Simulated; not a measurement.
# I2 (iodine): levels of theory compared

Wanted: a comparison of 6 runs (B2PLYP/def2-TZVPP, B3LYP/def2-TZVPP, BLYP/def2-TZVPP, CAM-B3LYP/def2-TZVPP, PBE/def2-TZVPP, wB97X/def2-TZVPP) of I2 (iodine). 

The results are computed with an electronic-structure code.

20 further runs of the same task are left out: 20 set aside as unsound or not needed.

**What is known from experiment.**

Time-resolved x-ray scattering from vapour at about 373 K and 50 Torr, pumped at 520 nm, gives an I–I separation of $2.3 \pm 0.4$ Å at the start of dissociation, against a known value quoted as 2.666 Å [1]. For the excited B state the same experiment gives an equilibrium separation of $3.7 \pm 0.1$ Å, in line with the range of about 3.6–3.8 Å expected for the vibrational levels involved [1]. This is not the potential minimum, which lies near 3.0 Å. The B-state beat appears at an angular frequency of $11.6 \pm 1.1$ rad/ps [1], or roughly 60 cm$^{-1}$, about half the harmonic wavenumber of that state.

Emission bands from a discharge have a mean spacing of 210 cm$^{-1}$, matching an earlier ground-state vibrational interval [2]. This is an anharmonic spacing, not the harmonic wavenumber; anharmonicity puts even the fundamental about 1 cm$^{-1}$ below the harmonic value.

Two B–X lines, measured against a frequency comb and corrected for pressure and power shifts, have $a_1$ hyperfine components at $576\,280\,542\,700.5$ kHz for P(34) 39-0 and $576\,292\,529\,065.3$ kHz for R(36) 39-0, each known to about 5 kHz [4]. Because they end on $v'=39$, they lie roughly 0.4 eV above the energy between the two potential minima.

Hyperfine fits give the iodine quadrupole coupling as a difference, $\Delta eQq$, B state minus X state:

- R(37) 16-1: $1935.034 \pm 0.002$ MHz [3]
- P(33) 16-1: $1935.059 \pm 0.003$ MHz [3]
- R(101) 17-1: $1933.277 \pm 0.002$ MHz [3]
- P(131) 18-1: $1931.596 \pm 0.003$ MHz [3]
- P(34) 39-0: $1898.753 \pm 0.003$ MHz [4]
- R(36) 39-0: $1898.719 \pm 0.004$ MHz [4]

These belong to different rovibrational levels, so their spread is not experimental scatter. The corresponding difference in the scalar spin–spin constant is $-9.1 \pm 0.2$ kHz for P(34) 39-0 [4].

Sources

[1] "Characterizing dissociative motion in time-resolved x-ray scattering from gas-phase diatomic molecules" (2019, arXiv:1902.01972)
[2] "Description and Analysis of the First Spectrum of Iodine" (1959, doi:10.6028/Jres.063A.001)
[3] "Absolute frequency measurements and hyperfine structures of the molecular iodine transitions at 578 nm" (2016, arXiv:1603.07416)
[4] "Measurement of transition frequencies and hyperfine constants of molecular iodine at 520.2 nm" (2024, arXiv:2409.16522)

This is context; the session makes no direct comparison.

## (1) The molecule

The species is I2 (2 atoms), meant as a singlet with charge 0. As SMILES, `II`. The I1–I2 distance was set to 3.452 Å, away from the relaxed value.

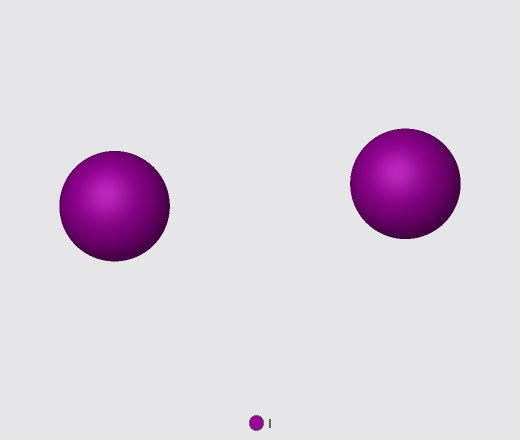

The structure, seen from a chosen angle (iodine purple).

## (2) The energy at B2PLYP/def2-TZVPP (core potential) (run 1)

Contents of in.yaml:

```yaml
crystal:
  periodic: [false, false, false]
  atoms:
    - {symbol: I, position_ang: [0.000000, 0.000000, -0.792050]}
    - {symbol: I, position_ang: [-0.000000, -0.000000, 2.660350]}
basis:
  gaussian: {orbitals: def2-TZVPP}
total_charge: 0
hamiltonian: {xc: {name: B2PLYP}}
correlation: {frozen_orbitals: {I: 4}}
accuracy: high
output: {orbitals: {seedname: orbitals}}
```

Started as:

```console
$ dft run in.yaml --threads 1 --pin off --max-ram 3480MiB --events-out events.jsonl --progress --plain --runs-dir runs
```

Standard output:

```text
Warning: RAYON_NUM_THREADS=1 ignored (pool sized by the plan → 1); use --threads N
Functional definition: B2PLYP
  name "B2PLYP"
  parameter a = 0.53
  parameter c = 0.27
  exchange = (1 - a)*b88_x + a*exact_x
  correlation = (1 - c)*lyp_c + c*(mp2_os + mp2_ss)
1644 factors; integrals over basis functions are off by at most 1.6e-8 eV
mean field evaluation 1: about -16183.5649 eV, gradient 6.6e0 eV
mean field evaluation 2: about -16183.5821 eV, gradient 6.7e0 eV
mean field evaluation 4: about -16183.6882 eV, gradient 1.8e0 eV
mean field evaluation 8: about -16183.6925 eV, gradient 2.8e-2 eV
mean field evaluation 16: about -16183.6925 eV, gradient 8.0e-6 eV
mean field -16183.69252375 eV, -594.7397305470 hartree, gradient 7.1e-9 eV, S^2 0.000000; 0 other end points of the search recorded, 0 dependent functions left out; unrestricted orbitals would lower it
8 core orbitals not correlated: weight in the atoms' cores, before any rotation towards them, 1.000 or more for the frozen orbitals, at most 0.000 for the correlated occupied ones
reference -16183.69254130 eV, -594.7397311919 hartree; 17, 17 occupied and 75, 75 virtual orbitals, 1644 factors
second order -31.31559764 eV of doubles, -0.00000000 eV of singles
Total energy: -16192.14775266 eV, -595.0504544784 hartree
```

Wall time 9.3 s (1 thread of Arm Neoverse V1, shared host); peak memory 0.28 GiB.

## (3) The energy at B3LYP/def2-TZVPP (core potential) (run 2)

Contents of input.yaml:

```yaml
crystal:
  periodic: [false, false, false]
  atoms:
    - {symbol: I, position_ang: [0.000000, 0.000000, -0.792050]}
    - {symbol: I, position_ang: [-0.000000, -0.000000, 2.660350]}
basis:
  gaussian:
    orbitals: def2-TZVPP
hamiltonian:
  xc: {name: B3LYP}
accuracy: high
output: {orbitals: {seedname: orbitals}}
```

Started as:

```console
$ dft run input.yaml --threads 1 --pin off --max-ram 3480MiB --events-out events.jsonl --progress --plain --runs-dir runs
```

Standard output:

```text
Warning: RAYON_NUM_THREADS=1 ignored (pool sized by the plan → 1); use --threads N
Functional definition: B3LYP
  name "B3LYP"
  parameter a0 = 0.2
  parameter ax = 0.72
  parameter ac = 0.81
  exchange = (1 - a0 - ax)*slater_x + ax*b88_x + a0*exact_x
  correlation = (1 - ac)*vwn_rpa_c + ac*lyp_c
1644 factors; integrals over basis functions are off by at most 1.6e-8 eV
mean field evaluation 1: about -16206.4713 eV, gradient 6.7e0 eV
mean field evaluation 2: about -16206.5627 eV, gradient 1.8e0 eV
mean field evaluation 4: about -16206.5678 eV, gradient 7.2e-1 eV
mean field evaluation 8: about -16206.5774 eV, gradient 1.1e-2 eV
mean field evaluation 16: about -16206.5774 eV, gradient 1.8e-6 eV
mean field -16206.57744926 eV, -595.5807360474 hartree, gradient 4.2e-8 eV, S^2 0.000000; 0 other end points of the search recorded, 0 dependent functions left out
reference -16206.57747665 eV, -595.5807370541 hartree; 25, 25 occupied and 75, 75 virtual orbitals, 1644 factors
Total energy: -16206.57747665 eV, -595.5807370541 hartree
```

Run time: 6.9 s. Hardware: 1 thread of Arm Neoverse V1, shared host; peak memory 0.28 GiB.

Runs 3 to 4 aren't shown in full; the table further down has their settings and results.

## (4) The energy at PBE/def2-TZVPP (core potential) (run 5)

Contents of in.yaml:

```yaml
crystal:
  periodic: [false, false, false]
  atoms:
    - symbol: I
      position_ang: [0.000000, 0.000000, -0.792050]
    - symbol: I
      position_ang: [-0.000000, -0.000000, 2.660350]
basis:
  gaussian: {orbitals: def2-TZVPP}
hamiltonian: {xc: {name: PBE}}
accuracy: high
output: {orbitals: {seedname: orbitals}}
```

Started as:

```console
$ dft run in.yaml --threads 1 --pin off --max-ram 3480MiB --events-out events.jsonl --progress --plain --runs-dir runs
```

Standard output:

```text
Warning: RAYON_NUM_THREADS=1 ignored (pool sized by the plan → 1); use --threads N
Functional definition: PBE
  name "PBE"
  parameter kappa = 0.804
  parameter beta = 0.06672455060314922
  exchange = pbe_x(kappa = kappa, mu = beta*pi^2/3)
  correlation = pbe_c(beta = beta)
1644 factors; integrals over basis functions are off by at most 1.6e-8 eV
mean field evaluation 1: about -16200.6401 eV, gradient 7.3e0 eV
mean field evaluation 2: about -16200.7447 eV, gradient 3.1e0 eV
mean field evaluation 4: about -16200.7670 eV, gradient 3.8e-1 eV
mean field evaluation 8: about -16200.7663 eV, gradient 4.5e-3 eV
mean field evaluation 16: about -16200.7663 eV, gradient 2.5e-6 eV
mean field -16200.76629865 eV, -595.3671802017 hartree, gradient 1.1e-8 eV, S^2 0.000000; 0 other end points of the search recorded, 0 dependent functions left out
reference -16200.76630088 eV, -595.3671802834 hartree; 25, 25 occupied and 75, 75 virtual orbitals, 1644 factors
Total energy: -16200.76630088 eV, -595.3671802834 hartree
```

It took 5.7 s on 1 thread of Arm Neoverse V1, shared host; peak memory 0.2 GiB.

## (5) A single-point energy at wB97X/def2-TZVPP (core potential) (run 6)

Contents of in.yaml:

```yaml
crystal:
  periodic: [false, false, false]
  atoms:
    - {symbol: I, position_ang: [0.000000, 0.000000, -0.792050]}
    - {symbol: I, position_ang: [-0.000000, -0.000000, 2.660350]}
basis:
  gaussian: {orbitals: def2-TZVPP}
hamiltonian: {xc: {name: wB97X}}
accuracy: high
output: {orbitals: {seedname: orbitals}}
```

Started as:

```console
$ dft run in.yaml --threads 1 --pin off --max-ram 3480MiB --events-out events.jsonl --progress --plain --runs-dir runs
```

Standard output (excerpt; [...] marks lines left out):

```text
Warning: RAYON_NUM_THREADS=1 ignored (pool sized by the plan → 1); use --threads N
Functional definition: wB97X
  name "wB97X"
[...]
      + exact_x_lr(omega)
[...]
      + integral(e_c_pw_opposite_spin*poly(b97_u_opposite, 1, cos1, cos2, cos3, cos4))
1644 factors; integrals over basis functions are off by at most 1.6e-8 eV
344 factors; integrals over basis functions are off by at most 1.4e-9 eV
[...]
mean field -16203.47914939 eV, -595.4668756274 hartree, gradient 4.8e-8 eV, S^2 0.000000; 0 other end points of the search recorded, 0 dependent functions left out
reference -16203.47914741 eV, -595.4668755547 hartree; 25, 25 occupied and 75, 75 virtual orbitals, 1644 factors
Total energy: -16203.47914741 eV, -595.4668755547 hartree
```

Run time: 25 s. Hardware: 1 thread of Arm Neoverse V1, shared host; peak memory 0.46 GiB.

## (6) Overview of the runs

```tsv
run	level	frozen core orbitals	energy (Eh)	HOMO energy (eV)	LUMO energy (eV)	HOMO–LUMO gap (eV)	wall time
1	B2PLYP/def2-TZVPP (core potential)	8	-595.050454	-8.88	-4.93	3.95	9.3 s
2	B3LYP/def2-TZVPP (core potential)	–	-595.580737	-7.69	-6.08	1.61	6.9 s
3	BLYP/def2-TZVPP (core potential)	–	-595.292849	-6.59	-6.37	0.22	5.7 s
4	CAM-B3LYP/def2-TZVPP (core potential)	–	-595.385032	-9.22	-5.04	4.18	8.1 s
5	PBE/def2-TZVPP (core potential)	–	-595.367180	-6.78	-6.53	0.25	5.7 s
6	wB97X/def2-TZVPP (core potential)	–	-595.466876	-10.18	-4.14	6.04	25 s
```

## (7) Outcome

```
            quantity          value
 run 6: total energy  -595.46688 Eh
  run 6: HOMO energy      -10.18 eV
  run 6: LUMO energy       -4.14 eV
run 6: HOMO–LUMO gap        6.04 eV
```

What this shows: The HOMO–LUMO gap runs from 0.22 eV (BLYP/def2-TZVPP) to 6.04 eV (wB97X/def2-TZVPP). Totals of different functionals can't be ranked against each other. In run 1 the log says that unrestricted orbitals would lower the reference, so the values rest on an unstable closed-shell determinant (other closed-shell runs at this shape may share the fault). All runs together took 61 s, the longest 25 s.
